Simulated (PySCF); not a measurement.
# M06-2X/ANO-RCC-VDZP (sfX2C) run of Zn2H2Cl2 ((HZn-mu-Cl)2)

What is the vertical ionisation energy of Zn2H2Cl2 ((HZn-mu-Cl)2) at M06-2X/ANO-RCC-VDZP (sfX2C)? 

The results are computed with PySCF 2.14.0.

## 1. The structure to begin with

Zn2H2Cl2: 6 atoms, total charge 0, spin state singlet. The shape comes from GFN2-xTB, which is rough for such elements, and wasn't checked as a minimum.

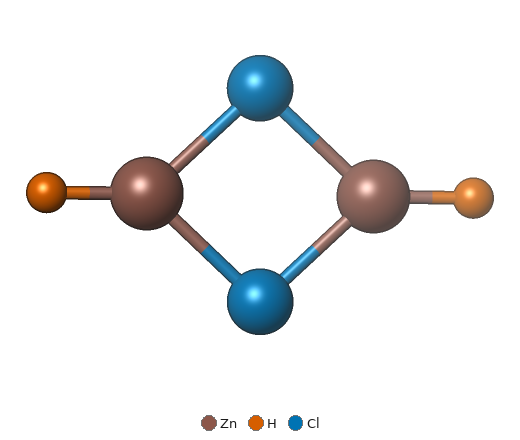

The structure, seen from a chosen angle (zinc brown, hydrogen orange, chlorine blue).

## 2. The energy at M06-2X/ANO-RCC-VDZP (sfX2C)

File geometry.xyz:

```xyz
6
Cl2H2Zn2
Zn     0.658250    -0.435740    -1.473260
H      1.228260    -0.813870    -2.779110
Cl     0.269780     1.497000    -0.319910
Zn    -0.653490     0.432720     1.475850
H     -1.236780     0.819820     2.772830
Cl    -0.266010    -1.499940     0.323590
```

File input.py:

```python
from pyscf import gto, dft

mol = gto.M(
    atom='geometry.xyz',
    basis='ano-rcc-vdzp',
    verbose=4,
    max_memory=1860,
)

mf = dft.RKS(mol, xc='m06-2x')
mf = mf.x2c()
mf.grids.level = 4
mf.conv_tol = 1e-10
mf.kernel()
if not mf.converged:
    mf = mf.newton().run(mf.mo_coeff, mf.mo_occ)

energy = mf.e_tot
print(f'total energy: {energy:.8f} hartree')
```

Run with:

```console
$ OMP_NUM_THREADS=1 python input.py
```

The program printed:

```text
PySCF version 2.14.0

[INPUT] num. atoms = 6
[INPUT] num. electrons = 96
[INPUT] charge = 0
[INPUT] spin (= nelec alpha-beta = 2S) = 0
[INPUT] symmetry False subgroup None
[INPUT] Mole.unit = angstrom
[INPUT] Symbol           X                Y                Z      unit          X                Y                Z       unit  Magmom
[INPUT]  1 Zn     0.658250000000  -0.435740000000  -1.473260000000 AA    1.243912221495  -0.823429261518  -2.784057910277 Bohr   0.0
[INPUT]  2 H      1.228260000000  -0.813870000000  -2.779110000000 AA    2.321075009758  -1.537991401000  -5.251756770040 Bohr   0.0
[INPUT]  3 Cl     0.269780000000   1.497000000000  -0.319910000000 AA    0.509810313885   2.828920008474  -0.604542284510 Bohr   0.0
[INPUT]  4 Zn    -0.653490000000   0.432720000000   1.475850000000 AA   -1.234917125142   0.817722288622   2.788952300939 Bohr   0.0
[INPUT]  5 H     -1.236780000000   0.819820000000   2.772830000000 AA   -2.337175476340   1.549235271441   5.239889289978 Bohr   0.0
[INPUT]  6 Cl    -0.266010000000  -1.499940000000   0.323590000000 AA   -0.502686046396  -2.834475803280   0.611496476648 Bohr   0.0

nuclear repulsion = 702.88313274479
number of shells = 18
number of NR pGTOs = 512
number of NR cGTOs = 114
basis = ano-rcc-vdzp
ecp = {}

******** <class 'pyscf.x2c.sfx2c1e.sfX2C1eRKS'> ********
method = sfX2C1eRKS
initial guess = minao
damping factor = 0
level_shift factor = 0
DIIS = <class 'pyscf.scf.diis.CDIIS'>
diis_start_cycle = 1
diis_space = 8
diis_damp = 0
SCF conv_tol = 1e-10
SCF conv_tol_grad = None
SCF max_cycles = 50
direct_scf = True
direct_scf_tol = 1e-13
XC library pyscf.dft.libxc version 7.0.0
    S. Lehtola, C. Steigemann, M. J.T. Oliveira, and M. A.L. Marques.,  SoftwareX 7, 1–5 (2018)
XC functionals = m06-2x
    Y. Zhao and D. G. Truhlar.,  Theor. Chem. Acc. 120, 215 (2008)
    Y. Zhao and D. G. Truhlar.,  Theor. Chem. Acc. 120, 215 (2008)
radial grids:
    Treutler-Ahlrichs [JCP 102, 346 (1995); DOI:10.1063/1.469408] (M4) radial grids

becke partition: Becke, JCP 88, 2547 (1988); DOI:10.1063/1.454033
pruning grids: <function nwchem_prune>
grids dens level: 4
symmetrized grids: False
atomic radii adjust function: <function treutler_atomic_radii_adjust>
small_rho_cutoff = 0

******** <class 'pyscf.x2c.sfx2c1e.SpinFreeX2CHelper'> ********
approx = 1e
xuncontract = 1
Set gradient conv threshold to 1e-05
Initial guess from minao.
tot grids = 149552
init E= -4516.88221339522
  HOMO = -0.319448836542367  LUMO = 0.00175207997230586  gap/eV = 8.74032
cycle= 1 E= -4516.42439329264  delta_E= 0.458  |g|= 0.475  |ddm|= 2.92
  HOMO = -0.346472256594018  LUMO = -0.0289363486237448  gap/eV = 8.64059
cycle= 2 E= -4516.43423287822  delta_E= -0.00984  |g|= 0.576  |ddm|= 0.865
  HOMO = -0.359061875138177  LUMO = -0.0160795734695363  gap/eV = 9.33302
cycle= 3 E= -4516.47509456406  delta_E= -0.0409  |g|= 0.0836  |ddm|= 0.308
  HOMO = -0.359873645182926  LUMO = -0.012834665818299  gap/eV = 9.44341
cycle= 4 E= -4516.4760884906  delta_E= -0.000994  |g|= 0.0143  |ddm|= 0.0698
  HOMO = -0.359316210875322  LUMO = -0.01196636663596  gap/eV = 9.45187
cycle= 5 E= -4516.47616720902  delta_E= -7.87e-05  |g|= 0.00281  |ddm|= 0.0295
  HOMO = -0.35925849285374  LUMO = -0.0122056138593125  gap/eV = 9.44379
cycle= 6 E= -4516.47616895691  delta_E= -1.75e-06  |g|= 0.000675  |ddm|= 0.00483
  HOMO = -0.35930875052152  LUMO = -0.0121835375927359  gap/eV = 9.44576
cycle= 7 E= -4516.47616906393  delta_E= -1.07e-07  |g|= 0.000161  |ddm|= 0.000993
  HOMO = -0.359324234092679  LUMO = -0.0121822153020918  gap/eV = 9.44622
cycle= 8 E= -4516.47616907189  delta_E= -7.96e-09  |g|= 3.64e-05  |ddm|= 0.000252
  HOMO = -0.359315906280722  LUMO = -0.01217674000653  gap/eV = 9.44614
cycle= 9 E= -4516.47616907231  delta_E= -4.2e-10  |g|= 1.53e-05  |ddm|= 5.73e-05
  HOMO = -0.359315835394819  LUMO = -0.0121769507180032  gap/eV = 9.44613
cycle= 10 E= -4516.47616907234  delta_E= -2.55e-11  |g|= 7.29e-06  |ddm|= 1.03e-05
  HOMO = -0.359316339541929  LUMO = -0.0121773011591326  gap/eV = 9.44613
Extra cycle  E= -4516.47616907233  delta_E= 3.64e-12  |g|= 1.03e-05  |ddm|= 7.07e-06
converged SCF energy = -4516.47616907233
total energy: -4516.47616907 hartree
```

Run time: 1.8 min. Hardware: 1 thread of Arm Neoverse V1, shared host; peak memory 0.66 GiB.

## 3. The doublet cation, same level

File run.py:

```python
from pyscf import gto, dft

molecule = gto.M(
    atom='''
Zn     1.243912    -0.823429    -2.784058
H      2.321075    -1.537991    -5.251757
Cl     0.509810     2.828920    -0.604542
Zn    -1.234917     0.817722     2.788952
H     -2.337175     1.549235     5.239889
Cl    -0.502686    -2.834476     0.611496
''',
    basis='ano-rcc-vdzp',
    verbose=3,
    max_memory=1860,
    charge=1,
    unit='bohr',
    spin=1,
)

myscf = dft.UKS(molecule, xc='m06-2x')
myscf = myscf.sfx2c1e()
myscf.grids.level = 4
myscf.conv_tol = 1e-10
myscf.kernel()
if not myscf.converged:
    myscf = myscf.newton().run(myscf.mo_coeff, myscf.mo_occ)

etot = myscf.e_tot
print('Final energy', etot)
```

Run with:

```console
$ OMP_NUM_THREADS=1 python run.py
```

The program printed:

```text
WARN: HOMO -0.319448828683924 >= LUMO -0.319448828683919

converged SCF energy = -4516.07575601734  <S^2> = 0.77315533  2S+1 = 2.0230228
Final energy -4516.075756017341
```

Run time: 2.8 min. Hardware: 1 thread of Arm Neoverse V1, shared host; peak memory 0.68 GiB.

## 4. What came out

Level: M06-2X/ANO-RCC-VDZP (sfX2C).

| quantity | value |
| --- | --- |
| singlet Zn2H2Cl2: total energy | -4516.47617 Eh |
| singlet Zn2H2Cl2: dipole moment | 0.03 D |
| singlet Zn2H2Cl2: HOMO energy | -9.78 eV |
| singlet Zn2H2Cl2: LUMO energy | -0.33 eV |
| singlet Zn2H2Cl2: HOMO–LUMO gap | 9.45 eV |
| doublet cation: total energy | -4516.07576 Eh |
| doublet cation: HOMO energy (highest over α and β) | -14.63 eV |
| doublet cation: LUMO energy (lowest over α and β) | -12.02 eV |
| doublet cation: ⟨S²⟩ | 0.773 |
| vertical ionisation energy (to the doublet cation) | 10.896 eV |

In words: The vertical ionisation energy comes to 10.90 eV (1051 kJ/mol). −ε(HOMO) before ionisation, 9.78 eV, is 1.12 eV below this ionisation energy. Mulliken charges (singlet Zn2H2Cl2) run from -0.51 on Cl3 to +0.62 on Zn1. Mulliken charges (doublet cation) run from -0.37 on Cl6 to +0.80 on Zn4; they depend strongly on the basis.
